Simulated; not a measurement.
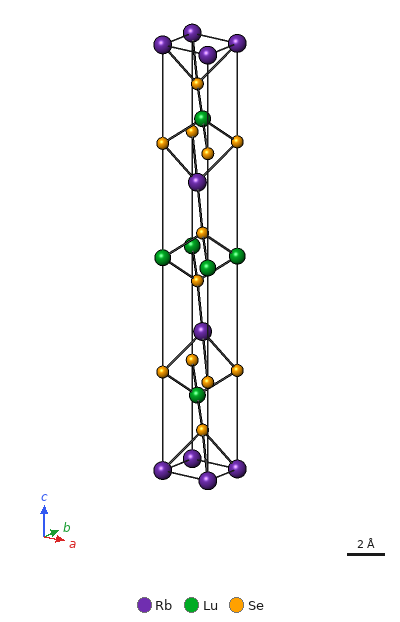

Fig. 1: The input geometry (ball-and-stick view of the cell 3 times as large as that of the calculation, set on its symmetry axes, seen slightly off an axis). An atom can appear more than once, as a periodic image. Near neighbours in the periodic cell (some may lie outside the picture): Rb has 6 Se at 3.37 Å; Lu has 6 Se at 2.81 Å; Se has 3 Lu at 2.81 Å and 3 Rb at 3.37 Å.

Elastic-constant calculation of RbLuSe$_{2}$ (part 1 of 2)

- system: RbLuSe$_{2}$ (4 atoms in the cell)
- method: DFT, PBEsol, PAW with the program's default frozen-core files, scalar-relativistic; elastic constants from stresses of strained cells, no spin polarisation

The structure derives from an entry of the Crystallography Open Database. It belongs to a series of runs on one base structure; here: ions clamped, PAW files.

Input file:
```yaml
crystal:
  lattice:
    - [2.04596736978, 1.1812398117, 7.84497534694]
    - [-2.04596736978, 1.1812398117, 7.84497534694]
    - [0.0, -2.36247962339, 7.84497534694]
  atoms:
    - { symbol: Rb, position: [0.0, 0.0, 0.0] }
    - { symbol: Lu, position: [0.5, 0.5, 0.5] }
    - { symbol: Se, position: [0.231432898656, 0.231432898656, 0.231432898656] }
    - { symbol: Se, position: [0.768567101344, 0.768567101344, 0.768567101344] }
kpoints:
  mp_grid: { grid: [6, 6, 6] }
scf:
  occupations: { method: fixed }
hamiltonian:
  xc: pbesol
  pseudopotentials: { kind: paw }
elastic:
  mode: clamped_ion
  stencil: two_point
  amplitude: 0.005
```

Machine: 2 threads of Intel Xeon @ 2.50GHz (Skylake/Cascade Lake), 32 GiB of memory available, shared host.

Launch command:
```bash
dft run input.yaml --threads 2 --pin off --max-ram 5120MiB --backend cpu --events-out ev --progress --plain --runs-dir out
```

Output:
```
Engine: dft, x86_64-unknown-linux-gnu
Pseudopotentials: kind: paw
Pseudopotential: Rb, paw, valence charge 9, recommended cutoff 420 eV (normal), Rb.paw
Pseudopotential: Lu, paw, valence charge 25, recommended cutoff 420 eV (normal), Lu.paw
Pseudopotential: Se, paw, valence charge 16, recommended cutoff 420 eV (normal), Se.paw
Functional definition: PBEsol
  exchange = pbesol_x
  correlation = pbesol_c
Crystal: 4 atoms, lattice volume = 113.757 Å³
Basis set: ecut = 420 eV, 2235 PW (Γ)
Bands: 40, of which v1, the nominal top of the filled ones, is band 33 counted from 1 (32 counted from 0)
Symmetry: 12 space group operations
Space group: R-3m (ITA 166), of the structure as read, at distance tolerance 4.8e-5 Å
k-points: 32 of 216
Non-local potential: Rb, projectors of the file, l = 0: 3, l = 1: 2, l = 2: 2
Non-local potential: Lu, projectors of the file, l = 0: 3, l = 1: 2, l = 2: 2, l = 3: 3
Non-local potential: Se, projectors of the file, l = 0: 2, l = 1: 2, l = 2: 3, l = 3: 1
PAW form: soft (Blöchl's): semilocal exchange-correlation on the pseudo side does not see the compensation charge
PAW frozen core: Rb, regenerated for the run's functional, and the local potential with it (the file was generated under x = pbe(κ = 0.804, μ = 0.2195149727645171), c = pbe(β = 0.06672455060314922))
PAW frozen core: Lu, regenerated for the run's functional, and the local potential with it (the file was generated under x = pbe(κ = 0.804, μ = 0.2195149727645171), c = pbe(β = 0.06672455060314922))
PAW frozen core: Se, regenerated for the run's functional, and the local potential with it (the file was generated under x = pbe(κ = 0.804, μ = 0.2195149727645171), c = pbe(β = 0.06672455060314922))
PAW one-centre angular grid: Rb, 110 points (default); XC on 64 Gauss nodes
PAW one-centre angular grid: Lu, 590 points (default); XC on 64 Gauss nodes
PAW one-centre angular grid: Se, 590 points (default); XC on 64 Gauss nodes
Initial density: superposition of atomic densities (neutral atoms: chi_scale 0, normalization atom), corrected by the library's trained network
Initial wavefunctions: pseudopotential atomic-orbital guess
Functional: x = pbesol(κ = 0.804, μ = 0.12345679012345678), c = pbesol(β = 0.046)
SCF iter   1: F=—  HF=-28683.636960 eV  |F-HF|=—  |Δ(HF+E_count)|=         —  Δρ=2.68e-3  dr2=1.50e-2  ethr=1.77e-3  ⟨swp⟩=5.3  Hψ=4631  notcnv=0  defer=125
preconditioner: auto → Resta (q_TF=auto, 2.492 Å⁻¹)  ε∞=5.5  [insulator: Δε(μ)=1.697 eV  Ē_g=9.880 eV  n_scr=30 (ndim 8)  ℏωp=20.9 eV  f_vac=0.091  ε∞_Penn≈5.5]
SCF iter   2: F=—  HF=-28683.631434 eV  |F-HF|=—  |Δ(HF+E_count)|=   5.53e-3  Δρ=1.32e-3  dr2=3.09e-3  ethr=2.27e-5  ⟨swp⟩=3.1  Hψ=2779  notcnv=0  defer=157
SCF iter   3: F=—  HF=-28683.631197 eV  |F-HF|=—  |Δ(HF+E_count)|=   2.37e-4  Δρ=5.16e-4  dr2=3.46e-4  ethr=4.68e-6  ⟨swp⟩=2.8  Hψ=1883  notcnv=0  defer=159
SCF iter   4: F=—  HF=-28683.631315 eV  |F-HF|=—  |Δ(HF+E_count)|=   1.19e-4  Δρ=3.38e-4  dr2=1.29e-4  ethr=5.24e-7  ⟨swp⟩=3.0  Hψ=2819  notcnv=0  defer=154
SCF iter   5: F=—  HF=-28683.631206 eV  |F-HF|=—  |Δ(HF+E_count)|=   1.09e-4  Δρ=9.57e-5  dr2=1.55e-5  ethr=1.96e-7  ⟨swp⟩=3.0  Hψ=2769  notcnv=0  defer=141
SCF iter   6: F=—  HF=-28683.631214 eV  |F-HF|=—  |Δ(HF+E_count)|=   7.35e-6  Δρ=5.65e-5  dr2=3.58e-6  ethr=2.35e-8  ⟨swp⟩=3.0  Hψ=2414  notcnv=0  defer=98
SCF iter   7: F=—  HF=-28683.631309 eV  |F-HF|=—  |Δ(HF+E_count)|=   9.57e-5  Δρ=2.48e-5  dr2=8.01e-7  ethr=5.42e-9  ⟨swp⟩=3.0  Hψ=2517  notcnv=0  defer=75
SCF iter   8: F=—  HF=-28683.631310 eV  |F-HF|=—  |Δ(HF+E_count)|=   8.84e-7  Δρ=4.21e-6  dr2=3.43e-8  ethr=1.21e-9  ⟨swp⟩=2.0  Hψ=2250  notcnv=0  defer=76
SCF iter   9: F=—  HF=-28683.631310 eV  |F-HF|=—  |Δ(HF+E_count)|=   3.43e-8  Δρ=2.58e-6  dr2=7.61e-9  ethr=5.20e-11  ⟨swp⟩=3.0  Hψ=2668  notcnv=0  defer=77
SCF iter  10: F=—  HF=-28683.631310 eV  |F-HF|=—  |Δ(HF+E_count)|=   1.25e-9  Δρ=6.75e-7  dr2=6.62e-10  ethr=1.15e-11  ⟨swp⟩=2.1  Hψ=2254  notcnv=0  defer=77
SCF iter  11: F=—  HF=-28683.631310 eV  |F-HF|=—  |Δ(HF+E_count)|=  2.47e-10  Δρ=1.48e-7  dr2=4.27e-11  ethr=1.00e-12  ⟨swp⟩=3.2  Hψ=2725  notcnv=0  defer=77
SCF iter  12: F=—  HF=-28683.631310 eV  |F-HF|=—  |Δ(HF+E_count)|=  1.46e-11  Δρ=5.46e-8  dr2=3.48e-12  ethr=6.47e-14 (applied; sched 1.00e-12)  ⟨swp⟩=3.0  Hψ=2719  notcnv=0  defer=77
SCF iter  13: F=—  HF=-28683.631310 eV  |F-HF|=—  |Δ(HF+E_count)|=  7.28e-12  Δρ=2.20e-8  dr2=3.90e-13  ethr=5.27e-15 (applied; sched 1.00e-12)  ⟨swp⟩=3.0  Hψ=2895  notcnv=0  defer=77
SCF iter  14: F=—  HF=-28683.631310 eV  |F-HF|=—  |Δ(HF+E_count)|=  7.28e-12  Δρ=4.84e-9  dr2=2.90e-14  ethr=1.00e-12  ⟨swp⟩=15.2  Hψ=9556  notcnv=0
SCF iter  15: F=-28683.631310 eV  HF=-28683.631310 eV  |F-HF|=7.28e-12  |Δ(HF+E_count)|=  7.28e-12  Δρ=1.43e-9  dr2=2.99e-15  ethr=1.00e-12  ⟨swp⟩=5.8  Hψ=5602  notcnv=0
SCF 1 converged in 15 iterations: F = -28683.631310 eV  dr2 = 2.99e-15
  greatest PAW one-centre occupation: 1.000 electrons in one spin orbital (limit 2), on the Se atom at site 3 (counted from 0), in its partial waves of l = 2
Crystal: 4 atoms, lattice volume = 113.189 Å³
Basis set: ecut = 420 eV, 2227 PW (Γ)
Symmetry: 4 space group operations
k-points: 68 of 216
Initial density: handed on by an earlier stage of this run
Initial wavefunctions: those handed on with the density
iter 1 solved again at ethr=7.67e-7 eV; its pass at ethr=3.10e-3 eV (dr2=5.06e-4 eV) is discarded
SCF iter   1: F=—  HF=-28683.630465 eV  |F-HF|=—  |Δ(HF+E_count)|=         —  Δρ=4.14e-4  dr2=4.24e-4  ethr=7.67e-7  ⟨swp⟩=3.1  Hψ=12929  notcnv=0  defer=339
preconditioner: auto → Resta (q_TF=auto, 2.494 Å⁻¹)  ε∞=5.5  [insulator: Δε(μ)=1.719 eV  Ē_g=9.907 eV  n_scr=30 (ndim 8)  ℏωp=20.9 eV  f_vac=0.084  ε∞_Penn≈5.5]
SCF iter   2: F=—  HF=-28683.630362 eV  |F-HF|=—  |Δ(HF+E_count)|=   1.03e-4  Δρ=1.95e-4  dr2=7.71e-5  ethr=6.43e-7  ⟨swp⟩=2.0  Hψ=2964  notcnv=0  defer=340
SCF iter   3: F=—  HF=-28683.630346 eV  |F-HF|=—  |Δ(HF+E_count)|=   1.61e-5  Δρ=8.23e-5  dr2=9.28e-6  ethr=1.17e-7  ⟨swp⟩=2.0  Hψ=4852  notcnv=0  defer=325
SCF iter   4: F=—  HF=-28683.630338 eV  |F-HF|=—  |Δ(HF+E_count)|=   8.31e-6  Δρ=5.81e-5  dr2=3.89e-6  ethr=1.41e-8  ⟨swp⟩=3.0  Hψ=6451  notcnv=0  defer=166
SCF iter   5: F=—  HF=-28683.630427 eV  |F-HF|=—  |Δ(HF+E_count)|=   8.90e-5  Δρ=1.47e-5  dr2=3.52e-7  ethr=5.90e-9  ⟨swp⟩=2.0  Hψ=4809  notcnv=0  defer=159
SCF iter   6: F=—  HF=-28683.630426 eV  |F-HF|=—  |Δ(HF+E_count)|=   1.72e-7  Δρ=5.11e-6  dr2=3.04e-8  ethr=5.34e-10  ⟨swp⟩=3.0  Hψ=5266  notcnv=0  defer=159
SCF iter   7: F=—  HF=-28683.630426 eV  |F-HF|=—  |Δ(HF+E_count)|=   2.09e-8  Δρ=2.79e-6  dr2=1.09e-8  ethr=4.61e-11  ⟨swp⟩=3.1  Hψ=5649  notcnv=0  defer=159
SCF iter   8: F=—  HF=-28683.630426 eV  |F-HF|=—  |Δ(HF+E_count)|=   1.44e-9  Δρ=6.58e-7  dr2=6.35e-10  ethr=1.65e-11  ⟨swp⟩=2.2  Hψ=4871  notcnv=0  defer=159
SCF iter   9: F=—  HF=-28683.630426 eV  |F-HF|=—  |Δ(HF+E_count)|=  2.33e-10  Δρ=2.50e-7  dr2=6.11e-11  ethr=9.62e-13 (applied; sched 1.00e-12)  ⟨swp⟩=3.4  Hψ=6324  notcnv=0  defer=159
SCF iter  10: F=—  HF=-28683.630426 eV  |F-HF|=—  |Δ(HF+E_count)|=  7.28e-12  Δρ=6.28e-8  dr2=5.47e-12  ethr=9.26e-14 (applied; sched 1.00e-12)  ⟨swp⟩=2.2  Hψ=4853  notcnv=0  defer=159
SCF iter  11: F=—  HF=-28683.630426 eV  |F-HF|=—  |Δ(HF+E_count)|=  7.28e-12  Δρ=1.44e-8  dr2=4.52e-13  ethr=8.28e-15 (applied; sched 1.00e-12)  ⟨swp⟩=2.1  Hψ=4724  notcnv=0  defer=159
SCF iter  12: F=-28683.630426 eV  HF=-28683.630426 eV  |F-HF|=1.46e-11  |Δ(HF+E_count)|=  7.28e-12  Δρ=4.21e-9  dr2=4.24e-14  ethr=1.00e-12  ⟨swp⟩=6.5  Hψ=13811  notcnv=0
SCF 2 converged in 12 iterations: F = -28683.630426 eV  dr2 = 4.24e-14
Crystal: 4 atoms, lattice volume = 114.326 Å³
Basis set: ecut = 420 eV, 2239 PW (Γ)
iter 1 solved again at ethr=2.58e-9 eV; its pass at ethr=3.10e-3 eV (dr2=1.70e-6 eV) is discarded
SCF iter   1: F=—  HF=-28683.630002 eV  |F-HF|=—  |Δ(HF+E_count)|=         —  Δρ=2.42e-4  dr2=1.69e-6  ethr=2.58e-9  ⟨swp⟩=3.2  Hψ=11599  notcnv=0  defer=166
preconditioner: auto → Resta (q_TF=auto, 2.490 Å⁻¹)  ε∞=5.4  [insulator: Δε(μ)=1.763 eV  Ē_g=9.890 eV  n_scr=30 (ndim 8)  ℏωp=20.8 eV  f_vac=0.086  ε∞_Penn≈5.4]
SCF iter   2: F=—  HF=-28683.630495 eV  |F-HF|=—  |Δ(HF+E_count)|=   4.93e-4  Δρ=1.22e-4  dr2=3.72e-7  ethr=2.56e-9  ⟨swp⟩=2.0  Hψ=3870  notcnv=0  defer=216
SCF iter   3: F=—  HF=-28683.630657 eV  |F-HF|=—  |Δ(HF+E_count)|=   1.62e-4  Δρ=9.39e-6  dr2=5.86e-9  ethr=5.64e-10  ⟨swp⟩=2.0  Hψ=4049  notcnv=0  defer=258
SCF iter   4: F=—  HF=-28683.630658 eV  |F-HF|=—  |Δ(HF+E_count)|=   9.24e-7  Δρ=1.07e-6  dr2=1.68e-9  ethr=8.88e-12  ⟨swp⟩=3.1  Hψ=6763  notcnv=0  defer=258
SCF iter   5: F=—  HF=-28683.630658 eV  |F-HF|=—  |Δ(HF+E_count)|=   2.42e-9  Δρ=5.75e-7  dr2=6.93e-10  ethr=2.54e-12  ⟨swp⟩=3.0  Hψ=5323  notcnv=0  defer=258
SCF iter   6: F=—  HF=-28683.630658 eV  |F-HF|=—  |Δ(HF+E_count)|=  9.46e-11  Δρ=3.17e-7  dr2=2.84e-10  ethr=1.05e-12  ⟨swp⟩=2.5  Hψ=4899  notcnv=0  defer=258
SCF iter   7: F=—  HF=-28683.630658 eV  |F-HF|=—  |Δ(HF+E_count)|=  2.95e-10  Δρ=9.45e-8  dr2=1.61e-11  ethr=4.30e-13 (applied; sched 1.00e-12)  ⟨swp⟩=2.0  Hψ=3992  notcnv=0  defer=258
SCF iter   8: F=—  HF=-28683.630658 eV  |F-HF|=—  |Δ(HF+E_count)|=  3.27e-11  Δρ=2.62e-8  dr2=7.06e-13  ethr=2.43e-14 (applied; sched 1.00e-12)  ⟨swp⟩=2.0  Hψ=4689  notcnv=0  defer=258
SCF iter   9: F=—  HF=-28683.630658 eV  |F-HF|=—  |Δ(HF+E_count)|=  3.64e-12  Δρ=1.04e-8  dr2=1.64e-13  ethr=1.00e-12  ⟨swp⟩=6.9  Hψ=14868  notcnv=0
SCF iter  10: F=-28683.630658 eV  HF=-28683.630658 eV  |F-HF|=3.64e-12  |Δ(HF+E_count)|=  3.64e-12  Δρ=2.87e-9  dr2=8.62e-15  ethr=1.00e-12  ⟨swp⟩=6.0  Hψ=12707  notcnv=0
SCF 3 converged in 10 iterations: F = -28683.630658 eV  dr2 = 8.62e-15
Basis set: ecut = 420 eV, 2229 PW (Γ)
iter 1 solved again at ethr=4.67e-7 eV; its pass at ethr=3.10e-3 eV (dr2=3.08e-4 eV) is discarded
SCF iter   1: F=—  HF=-28683.630495 eV  |F-HF|=—  |Δ(HF+E_count)|=         —  Δρ=3.42e-4  dr2=1.99e-4  ethr=4.67e-7  ⟨swp⟩=3.3  Hψ=6083  notcnv=0  defer=158
preconditioner: auto → Resta (q_TF=auto, 2.494 Å⁻¹)  ε∞=5.5  [insulator: Δε(μ)=1.751 eV  Ē_g=9.908 eV  n_scr=30 (ndim 8)  ℏωp=20.9 eV  f_vac=0.084  ε∞_Penn≈5.5]
SCF iter   2: F=—  HF=-28683.630447 eV  |F-HF|=—  |Δ(HF+E_count)|=   4.82e-5  Δρ=1.67e-4  dr2=4.60e-5  ethr=3.01e-7  ⟨swp⟩=2.1  Hψ=1607  notcnv=0  defer=158
SCF iter   3: F=—  HF=-28683.630442 eV  |F-HF|=—  |Δ(HF+E_count)|=   4.25e-6  Δρ=7.83e-5  dr2=9.14e-6  ethr=6.97e-8  ⟨swp⟩=2.2  Hψ=2312  notcnv=0  defer=137
SCF iter   4: F=—  HF=-28683.630435 eV  |F-HF|=—  |Δ(HF+E_count)|=   7.57e-6  Δρ=5.00e-5  dr2=3.73e-6  ethr=1.39e-8  ⟨swp⟩=3.0  Hψ=2746  notcnv=0  defer=77
SCF iter   5: F=—  HF=-28683.630529 eV  |F-HF|=—  |Δ(HF+E_count)|=   9.42e-5  Δρ=1.38e-5  dr2=4.24e-7  ethr=5.65e-9  ⟨swp⟩=2.0  Hψ=1927  notcnv=0  defer=76
SCF iter   6: F=—  HF=-28683.630529 eV  |F-HF|=—  |Δ(HF+E_count)|=   1.31e-7  Δρ=6.03e-6  dr2=4.91e-8  ethr=6.42e-10  ⟨swp⟩=2.0  Hψ=2285  notcnv=0  defer=76
SCF iter   7: F=—  HF=-28683.630529 eV  |F-HF|=—  |Δ(HF+E_count)|=   2.19e-8  Δρ=2.30e-6  dr2=9.26e-9  ethr=7.44e-11  ⟨swp⟩=2.8  Hψ=2450  notcnv=0  defer=76
SCF iter   8: F=—  HF=-28683.630529 eV  |F-HF|=—  |Δ(HF+E_count)|=   2.38e-9  Δρ=4.66e-7  dr2=4.36e-10  ethr=1.40e-11  ⟨swp⟩=2.7  Hψ=2423  notcnv=0  defer=76
SCF iter   9: F=—  HF=-28683.630529 eV  |F-HF|=—  |Δ(HF+E_count)|=  2.84e-10  Δρ=2.24e-7  dr2=7.57e-11  ethr=6.61e-13 (applied; sched 1.00e-12)  ⟨swp⟩=2.9  Hψ=2586  notcnv=0  defer=76
SCF iter  10: F=—  HF=-28683.630529 eV  |F-HF|=—  |Δ(HF+E_count)|=  4.00e-11  Δρ=4.42e-8  dr2=3.61e-12  ethr=1.15e-13 (applied; sched 1.00e-12)  ⟨swp⟩=2.1  Hψ=2359  notcnv=0  defer=76
SCF iter  11: F=—  HF=-28683.630529 eV  |F-HF|=—  |Δ(HF+E_count)|=  3.64e-12  Δρ=1.47e-8  dr2=3.62e-13  ethr=5.47e-15 (applied; sched 1.00e-12)  ⟨swp⟩=3.0  Hψ=2779  notcnv=0  defer=76
SCF iter  12: F=-28683.630529 eV  HF=-28683.630529 eV  |F-HF|=7.28e-12  |Δ(HF+E_count)|=  7.28e-12  Δρ=3.63e-9  dr2=3.23e-14  ethr=1.00e-12  ⟨swp⟩=6.4  Hψ=6482  notcnv=0
SCF 4 converged in 12 iterations: F = -28683.630529 eV  dr2 = 3.23e-14
Basis set: ecut = 420 eV, 2241 PW (Γ)
iter 1 solved again at ethr=2.31e-9 eV; its pass at ethr=3.10e-3 eV (dr2=1.52e-6 eV) is discarded
```

Run time: the PBEsol elastic-constant run behind this (4 atoms in its input) took 60 s (wall time) on 2 threads of Intel Xeon Platinum 8259CL (Skylake/Cascade Lake). The machine was shared with other jobs. The program was a development build.
